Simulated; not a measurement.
**MoH₂ClO₂F₂ (doublet): geometry optimisation**

Where does this start of MoH₂ClO₂F₂ (doublet) end when it is relaxed?

Computed with an electronic-structure code, Gaussian basis. Level: UKS PBE0/def2-SVP.

19 further runs of the same task are left out: 4 that didn't finish, 15 set aside as unsound or not needed. Runs told in other sessions of the task aren't counted.

### Step 1. Where the work starts

8 atoms, charge 0, spin multiplicity 2.

Atoms are counted from 1 here; the program's logs count them from 0.

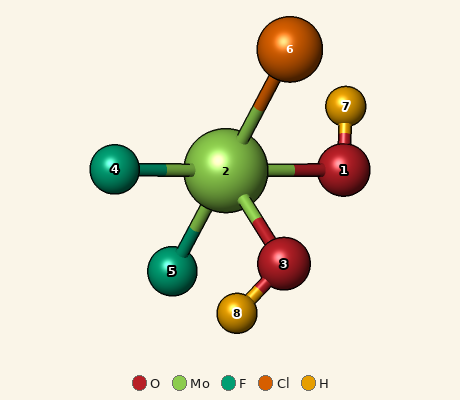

As it starts; oxygen red, molybdenum green, fluorine teal, chlorine orange, hydrogen amber; atoms are numbered from 1 in the order of the file.

Geometry (Å):

```
O    -0.5262   -1.7116    0.5803
Mo   -0.0990    0.1417   -0.1877
O     1.1216    0.4559    1.3554
F     0.3737    1.9065   -0.9398
F    -1.5757    0.9721    0.8307
Cl    1.7238   -0.8333   -1.4197
H    -0.6675   -2.2321   -0.2281
H     0.9776    1.4001    1.7035
```

The start is a generated structure. Sticks and bond lists go by distance. No spin-orbit coupling is included. Elements past krypton take def2 core potentials.

### Step 2. Relaxation

in.yaml reads:

```yaml
crystal:
  periodic: [false, false, false]
  atoms:
    - {symbol: O, position_ang: [-0.526200, -1.711600, 0.580300]}
    - {symbol: Mo, position_ang: [-0.099000, 0.141700, -0.187700]}
    - {symbol: O, position_ang: [1.121600, 0.455900, 1.355400]}
    - {symbol: F, position_ang: [0.373700, 1.906500, -0.939800]}
    - {symbol: F, position_ang: [-1.575700, 0.972100, 0.830700]}
    - {symbol: Cl, position_ang: [1.723800, -0.833300, -1.419700]}
    - {symbol: H, position_ang: [-0.667500, -2.232100, -0.228100]}
    - {symbol: H, position_ang: [0.977600, 1.400100, 1.703500]}
basis:
  gaussian: {orbitals: def2-SVP}
magnetization: {spin_polarized: true, initial_magnetization: 1}
hamiltonian: {xc: pbe0}
relax: {f_tol: 0.01, max_steps: 150}
```

Launch:

```
dft run in.yaml --threads 1 --pin off --events-out ev --progress --plain --max-ram 24576MiB --backend cuda --devices 0, --max-vram 18GiB
```

The log of the run:

```text
Functional definition: PBE0
  name "PBE0"
  cite "Adamo & Barone, J. Chem. Phys. 110, 6158 (1999) doi:10.1063/1.478522"
  cite "Perdew, Burke & Ernzerhof, Phys. Rev. Lett. 77, 3865 (1996) doi:10.1103/PhysRevLett.77.3865"
  parent pbe
  parameter a = 0.25
  parameter kappa = 0.804
  parameter beta = 0.06672455060314922
  exchange = (1 - a)*pbe_x(kappa = kappa, mu = beta*pi^2/3) + a*exact_x
  correlation = pbe_c(beta = beta)
1193 factors; integrals over basis functions are off by at most 2.8e-4 eV
mean field evaluation 1: about -23898.3125 eV, gradient 6.5e1 eV
mean field evaluation 2: about -23568.4360 eV, gradient 2.3e2 eV
mean field evaluation 4: about -23913.0621 eV, gradient 2.7e1 eV
mean field evaluation 8: about -23915.7535 eV, gradient 5.1e-1 eV
mean field evaluation 16: about -23915.8525 eV, gradient 7.2e-2 eV
mean field evaluation 32: about -23915.8535 eV, gradient 3.8e-4 eV
mean field evaluation 64: about -23914.0243 eV, gradient 1.3e1 eV
mean field -23915.85353845 eV, -878.8914067904 hartree, gradient 1.4e-6 eV, S^2 0.768769; 6 other end points of the search recorded, 0 dependent functions left out
the calculation of the forces begins
reference -23915.85359385 eV, -878.8914088263 hartree; 34, 33 occupied and 81, 82 virtual orbitals, 1193 factors
relax step   1: F+E_penalty+E_count = -23915.85353845 eV  Δ(F+E_penalty+E_count) = +0.000e0 eV  max|allowed force component| = 5.629e0 eV/Å  Δτ_max = 0.0000 Å  (172 SCF iters, accepted)
these checks for a lower state are left out or cut short: starts, cluster_reference, orbital_swaps, neighbouring_geometries, increment
1193 factors; integrals over basis functions are off by at most 3.1e-4 eV
mean field -23917.52967331 eV, -878.9530036103 hartree, gradient 1.4e-5 eV, S^2 0.754682; 0 other end points of the search recorded, 0 dependent functions left out
the calculation of the forces begins
reference -23917.52972921 eV, -878.9530056646 hartree; 34, 33 occupied and 81, 82 virtual orbitals, 1193 factors
relax step   2: F+E_penalty+E_count = -23917.52967331 eV  Δ(F+E_penalty+E_count) = -1.676e0 eV  max|allowed force component| = 1.656e0 eV/Å  Δτ_max = 0.1947 Å  (81 SCF iters, accepted)
these checks for a lower state are left out or cut short: starts, cluster_reference, orbital_swaps, neighbouring_geometries, increment
1193 factors; integrals over basis functions are off by at most 3.9e-4 eV
mean field -23917.84397862 eV, -878.9645541172 hartree, gradient 1.2e-5 eV, S^2 0.754042; 0 other end points of the search recorded, 0 dependent functions left out
the calculation of the forces begins
reference -23917.84403456 eV, -878.9645561729 hartree; 34, 33 occupied and 81, 82 virtual orbitals, 1193 factors
relax step   3: F+E_penalty+E_count = -23917.84397862 eV  Δ(F+E_penalty+E_count) = -3.143e-1 eV  max|allowed force component| = 1.489e0 eV/Å  Δτ_max = 0.1942 Å  (79 SCF iters, accepted)
these checks for a lower state are left out or cut short: starts, cluster_reference, orbital_swaps, neighbouring_geometries, increment
1193 factors; integrals over basis functions are off by at most 4.4e-4 eV
mean field evaluation 96: about -23917.9472 eV, gradient 7.2e-1 eV
mean field -23918.06809760 eV, -878.9727903381 hartree, gradient 1.8e-5 eV, S^2 0.753981; 0 other end points of the search recorded, 0 dependent functions left out
the calculation of the forces begins
reference -23918.06815346 eV, -878.9727923909 hartree; 34, 33 occupied and 81, 82 virtual orbitals, 1193 factors
relax step   4: F+E_penalty+E_count = -23918.06809760 eV  Δ(F+E_penalty+E_count) = -2.241e-1 eV  max|allowed force component| = 1.171e0 eV/Å  Δτ_max = 0.1933 Å  (71 SCF iters, accepted)
these checks for a lower state are left out or cut short: starts, cluster_reference, orbital_swaps, neighbouring_geometries, increment
1193 factors; integrals over basis functions are off by at most 4.4e-4 eV
mean field -23918.17469113 eV, -878.9767075778 hartree, gradient 2.7e-5 eV, S^2 0.753905; 0 other end points of the search recorded, 0 dependent functions left out
the calculation of the forces begins
reference -23918.17474691 eV, -878.9767096280 hartree; 34, 33 occupied and 81, 82 virtual orbitals, 1193 factors
relax step   5: F+E_penalty+E_count = -23918.17469113 eV  Δ(F+E_penalty+E_count) = -1.066e-1 eV  max|allowed force component| = 1.266e0 eV/Å  Δτ_max = 0.1566 Å  (51 SCF iters, accepted)
these checks for a lower state are left out or cut short: starts, cluster_reference, orbital_swaps, neighbouring_geometries, increment
1193 factors; integrals over basis functions are off by at most 4.3e-4 eV
mean field -23918.27619434 eV, -878.9804377520 hartree, gradient 8.6e-6 eV, S^2 0.753869; 0 other end points of the search recorded, 0 dependent functions left out
the calculation of the forces begins
reference -23918.27625030 eV, -878.9804398086 hartree; 34, 33 occupied and 81, 82 virtual orbitals, 1193 factors
relax step   6: F+E_penalty+E_count = -23918.27619434 eV  Δ(F+E_penalty+E_count) = -1.015e-1 eV  max|allowed force component| = 4.465e-1 eV/Å  Δτ_max = 0.1999 Å  (74 SCF iters, accepted)
these checks for a lower state are left out or cut short: starts, cluster_reference, orbital_swaps, neighbouring_geometries, increment
1193 factors; integrals over basis functions are off by at most 4.5e-4 eV
mean field evaluation 128: about -23917.9908 eV, gradient 6.0e0 eV
mean field -23918.29633558 eV, -878.9811779289 hartree, gradient 1.4e-5 eV, S^2 0.753993; 0 other end points of the search recorded, 0 dependent functions left out
the calculation of the forces begins
reference -23918.29639167 eV, -878.9811799903 hartree; 34, 33 occupied and 81, 82 virtual orbitals, 1193 factors
relax step   7: F+E_penalty+E_count = -23918.29633558 eV  Δ(F+E_penalty+E_count) = -2.014e-2 eV  max|allowed force component| = 4.658e-1 eV/Å  Δτ_max = 0.1285 Å  (68 SCF iters, accepted)
these checks for a lower state are left out or cut short: starts, cluster_reference, orbital_swaps, neighbouring_geometries, increment
1193 factors; integrals over basis functions are off by at most 4.6e-4 eV
mean field -23918.32397709 eV, -878.9821937356 hartree, gradient 6.2e-6 eV, S^2 0.753909; 0 other end points of the search recorded, 0 dependent functions left out
the calculation of the forces begins
reference -23918.32403327 eV, -878.9821958004 hartree; 34, 33 occupied and 81, 82 virtual orbitals, 1193 factors
relax step   8: F+E_penalty+E_count = -23918.32397709 eV  Δ(F+E_penalty+E_count) = -2.764e-2 eV  max|allowed force component| = 4.369e-1 eV/Å  Δτ_max = 0.1241 Å  (68 SCF iters, accepted)
these checks for a lower state are left out or cut short: starts, cluster_reference, orbital_swaps, neighbouring_geometries, increment
1193 factors; integrals over basis functions are off by at most 4.6e-4 eV
mean field evaluation 160: about -23918.3245 eV, gradient 2.4e-5 eV
mean field -23918.32449536 eV, -878.9822127820 hartree, gradient 1.4e-5 eV, S^2 0.753910; 0 other end points of the search recorded, 0 dependent functions left out
the calculation of the forces begins
reference -23918.32455155 eV, -878.9822148467 hartree; 34, 33 occupied and 81, 82 virtual orbitals, 1193 factors
relax step   9: F+E_penalty+E_count = -23918.32449536 eV  Δ(F+E_penalty+E_count) = -5.183e-4 eV  max|allowed force component| = 4.321e-1 eV/Å  Δτ_max = 0.0021 Å  (57 SCF iters, accepted)
these checks for a lower state are left out or cut short: starts, cluster_reference, orbital_swaps, neighbouring_geometries, increment
1193 factors; integrals over basis functions are off by at most 4.4e-4 eV
mean field -23918.32190688 eV, -878.9821176570 hartree, gradient 1.9e-5 eV, S^2 0.754215; 0 other end points of the search recorded, 0 dependent functions left out
the calculation of the forces begins
reference -23918.32196310 eV, -878.9821197229 hartree; 34, 33 occupied and 81, 82 virtual orbitals, 1193 factors
relax step  10: F+E_penalty+E_count = -23918.32190688 eV  Δ(F+E_penalty+E_count) = +2.588e-3 eV  max|allowed force component| = 1.029e0 eV/Å  Δτ_max = 0.1960 Å  (71 SCF iters, rejected (line search))
these checks for a lower state are left out or cut short: starts, cluster_reference, orbital_swaps, neighbouring_geometries, increment
1193 factors; integrals over basis functions are off by at most 4.5e-4 eV
mean field -23918.34729027 eV, -878.9830504792 hartree, gradient 3.9e-6 eV, S^2 0.754122; 0 other end points of the search recorded, 0 dependent functions left out
the calculation of the forces begins
reference -23918.34734632 eV, -878.9830525390 hartree; 34, 33 occupied and 81, 82 virtual orbitals, 1193 factors
relax step  11: F+E_penalty+E_count = -23918.34729027 eV  Δ(F+E_penalty+E_count) = -2.279e-2 eV  max|allowed force component| = 3.138e-1 eV/Å  Δτ_max = 0.0957 Å  (68 SCF iters, accepted)
these checks for a lower state are left out or cut short: starts, cluster_reference, orbital_swaps, neighbouring_geometries, increment
1193 factors; integrals over basis functions are off by at most 4.5e-4 eV
mean field evaluation 192: about -23918.3517 eV, gradient 3.2e-3 eV
mean field -23918.35171246 eV, -878.9832129917 hartree, gradient 7.8e-6 eV, S^2 0.754136; 0 other end points of the search recorded, 0 dependent functions left out
the calculation of the forces begins
reference -23918.35176852 eV, -878.9832150521 hartree; 34, 33 occupied and 81, 82 virtual orbitals, 1193 factors
relax step  12: F+E_penalty+E_count = -23918.35171246 eV  Δ(F+E_penalty+E_count) = -4.422e-3 eV  max|allowed force component| = 2.552e-1 eV/Å  Δτ_max = 0.0244 Å  (69 SCF iters, accepted)
these checks for a lower state are left out or cut short: starts, cluster_reference, orbital_swaps, neighbouring_geometries, increment
1193 factors; integrals over basis functions are off by at most 4.5e-4 eV
mean field -23918.35139184 eV, -878.9832012094 hartree, gradient 1.8e-5 eV, S^2 0.754152; 0 other end points of the search recorded, 0 dependent functions left out
the calculation of the forces begins
reference -23918.35144798 eV, -878.9832032722 hartree; 34, 33 occupied and 81, 82 virtual orbitals, 1193 factors
relax step  13: F+E_penalty+E_count = -23918.35139184 eV  Δ(F+E_penalty+E_count) = +3.206e-4 eV  max|allowed force component| = 3.620e-1 eV/Å  Δτ_max = 0.0670 Å  (62 SCF iters, rejected (line search))
these checks for a lower state are left out or cut short: starts, cluster_reference, orbital_swaps, neighbouring_geometries, increment
1193 factors; integrals over basis functions are off by at most 4.5e-4 eV
mean field -23918.35727113 eV, -878.9834172690 hartree, gradient 1.4e-5 eV, S^2 0.754168; 0 other end points of the search recorded, 0 dependent functions left out
the calculation of the forces begins
reference -23918.35732726 eV, -878.9834193317 hartree; 34, 33 occupied and 81, 82 virtual orbitals, 1193 factors
relax step  14: F+E_penalty+E_count = -23918.35727113 eV  Δ(F+E_penalty+E_count) = -5.559e-3 eV  max|allowed force component| = 8.988e-2 eV/Å  Δτ_max = 0.0323 Å  (51 SCF iters, accepted)
these checks for a lower state are left out or cut short: starts, cluster_reference, orbital_swaps, neighbouring_geometries, increment
1193 factors; integrals over basis functions are off by at most 4.5e-4 eV
mean field evaluation 224: about -23918.3575 eV, gradient 1.5e-5 eV
mean field -23918.35748037 eV, -878.9834249586 hartree, gradient 1.7e-5 eV, S^2 0.754183; 0 other end points of the search recorded, 0 dependent functions left out
the calculation of the forces begins
reference -23918.35753649 eV, -878.9834270210 hartree; 34, 33 occupied and 81, 82 virtual orbitals, 1193 factors
relax step  15: F+E_penalty+E_count = -23918.35748037 eV  Δ(F+E_penalty+E_count) = -2.092e-4 eV  max|allowed force component| = 1.777e-2 eV/Å  Δτ_max = 0.0089 Å  (51 SCF iters, accepted)
these checks for a lower state are left out or cut short: starts, cluster_reference, orbital_swaps, neighbouring_geometries, increment
1193 factors; integrals over basis functions are off by at most 4.5e-4 eV
mean field -23918.35755985 eV, -878.9834278794 hartree, gradient 3.1e-6 eV, S^2 0.754180; 0 other end points of the search recorded, 0 dependent functions left out
the calculation of the forces begins
reference -23918.35761597 eV, -878.9834299418 hartree; 34, 33 occupied and 81, 82 virtual orbitals, 1193 factors
relax step  16: F+E_penalty+E_count = -23918.35755985 eV  Δ(F+E_penalty+E_count) = -7.948e-5 eV  max|allowed force component| = 8.022e-3 eV/Å  Δτ_max = 0.0059 Å  (58 SCF iters, accepted)
1193 factors; integrals over basis functions are off by at most 4.5e-4 eV
mean field evaluation 256: about -23918.3576 eV, gradient 4.1e-3 eV
mean field -23918.35755985 eV, -878.9834278793 hartree, gradient 3.1e-6 eV, S^2 0.754180; 3 other end points of the search recorded, 0 dependent functions left out
the calculation of the forces begins
reference -23918.35761597 eV, -878.9834299418 hartree; 34, 33 occupied and 81, 82 virtual orbitals, 1193 factors
Total energy: -23918.35761597 eV, -878.9834299418 hartree
Atom 0 at    -0.818033    -1.314756     0.162194 Å, force     0.001351    -0.008022    -0.002143 eV/Å
Atom 1 at     0.092954     0.274009    -0.065653 Å, force    -0.005958     0.001064    -0.006811 eV/Å
Atom 2 at     1.276829     0.609444     1.308177 Å, force     0.002765     0.000557     0.003950 eV/Å
Atom 3 at    -0.253276     1.423357    -1.426130 Å, force    -0.000773    -0.001209    -0.001455 eV/Å
Atom 4 at    -1.203040     1.083926     1.022971 Å, force     0.002729     0.002931     0.002215 eV/Å
Atom 5 at     1.732904    -0.867926    -1.233984 Å, force     0.002442     0.001382     0.001163 eV/Å
Atom 6 at    -0.360286    -2.104408    -0.170480 Å, force    -0.003181     0.003322     0.001286 eV/Å
Atom 7 at     0.860249     0.995654     2.097506 Å, force     0.000626    -0.000025     0.001795 eV/Å
Dipole moment:     0.041157    -0.168833     0.230847 e Å
```

It took 53 s on 1 × NVIDIA H100 80GB HBM3 with 1 thread of AMD EPYC 7R13 (Zen 3), shared host; peak host memory 5 GiB.

Along the way: (the energy doesn't fall at every step)

| step | energy from step 1 (eV) | largest force component (eV/Å) |
| --- | --- | --- |
| 1 | 0.0000 | 5.6288 |
| 2 | -1.6761 | 1.6558 |
| 3 | -1.9904 | 1.4892 |
| 4 | -2.2146 | 1.1707 |
| 5 | -2.3212 | 1.2662 |
| 6 | -2.4227 | 0.4465 |
| 7 | -2.4428 | 0.4658 |
| 8 | -2.4704 | 0.4369 |
| 9 | -2.4710 | 0.4321 |
| 10 | -2.4684 | 1.0294 |
| 11 | -2.4938 | 0.3138 |
| 12 | -2.4982 | 0.2552 |
| 13 | -2.4979 | 0.3620 |
| 14 | -2.5037 | 0.0899 |
| 15 | -2.5039 | 0.0178 |
| 16 | -2.5040 | 0.0080 |

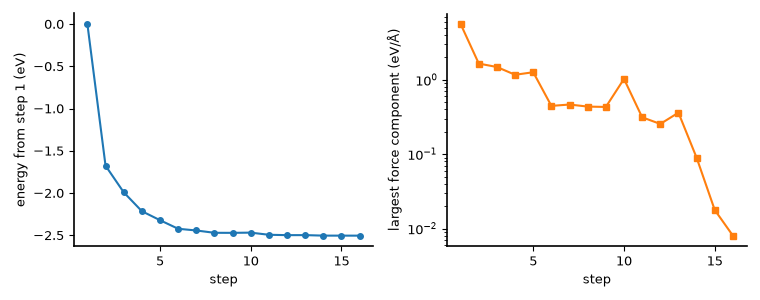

Energy and largest force along the relaxation.

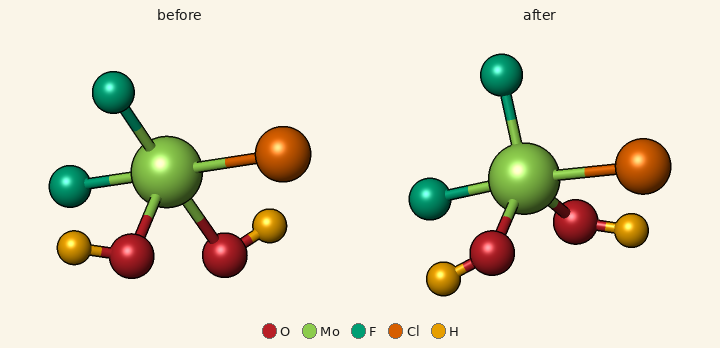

The geometry before (left) and after (right).

Distances of close pairs at the start and the end, largest changes first:

| bond | before (Å) | after (Å) | change (Å) |
| --- | --- | --- | --- |
| O1–Mo2 | 2.051 | 1.846 | -0.206 |
| Mo2–F4 | 1.976 | 1.814 | -0.161 |
| Mo2–O3 | 1.992 | 1.844 | -0.148 |
| Mo2–F5 | 1.977 | 1.876 | -0.100 |
| Mo2–Cl6 | 2.406 | 2.315 | -0.092 |
| O3–H8 | 1.017 | 0.972 | -0.044 |
| O1–H7 | 0.972 | 0.971 | -0.000 |

Mulliken charges at the end point, from the report:

| atom | value (e) |
| --- | --- |
| O1 | -0.37 |
| Mo2 | 1.13 |
| O3 | -0.37 |
| F4 | -0.31 |
| F5 | -0.36 |
| Cl6 | -0.22 |
| H7 | 0.24 |
| H8 | 0.25 |

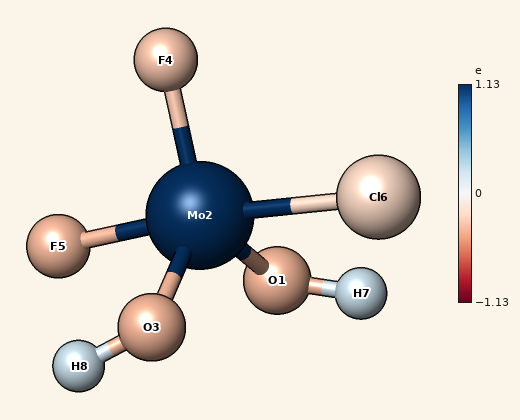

Mulliken charges at the end point, from the report, as colours on the atoms.

At the end: Bond lengths: O1–Mo2 1.846 Å, O1–H7 0.971 Å, Mo2–O3 1.844 Å, Mo2–F4 1.814 Å, Mo2–F5 1.876 Å, Mo2–Cl6 2.315 Å, O3–H8 0.972 Å. Angles: Mo2–O1–H7 115.1°, O1–Mo2–O3 112.4°, O1–Mo2–F4 122.9°, O1–Mo2–F5 87.7°, O1–Mo2–Cl6 89.3°, O3–Mo2–F4 124.5°, O3–Mo2–F5 86.1°, O3–Mo2–Cl6 90.6°, F4–Mo2–F5 91.7°, F4–Mo2–Cl6 94.0°, F5–Mo2–Cl6 174.3°, Mo2–O3–H8 113.7°.

### Step 3. Outcome

```
                  quantity           value
                     steps              16
             energy gained        2.504 eV
shift from the start (rms)         0.508 Å
              total energy  -23918.3576 eV
             dipole moment          1.39 D
                      ⟨S²⟩           0.754
```

What this shows: The bonds of the start are those of the end. O1–Mo2 went from 2.051 to 1.846 Å. No vibrations were run, so this is a stationary point, not a proven minimum, and this spin need not be the ground state's.
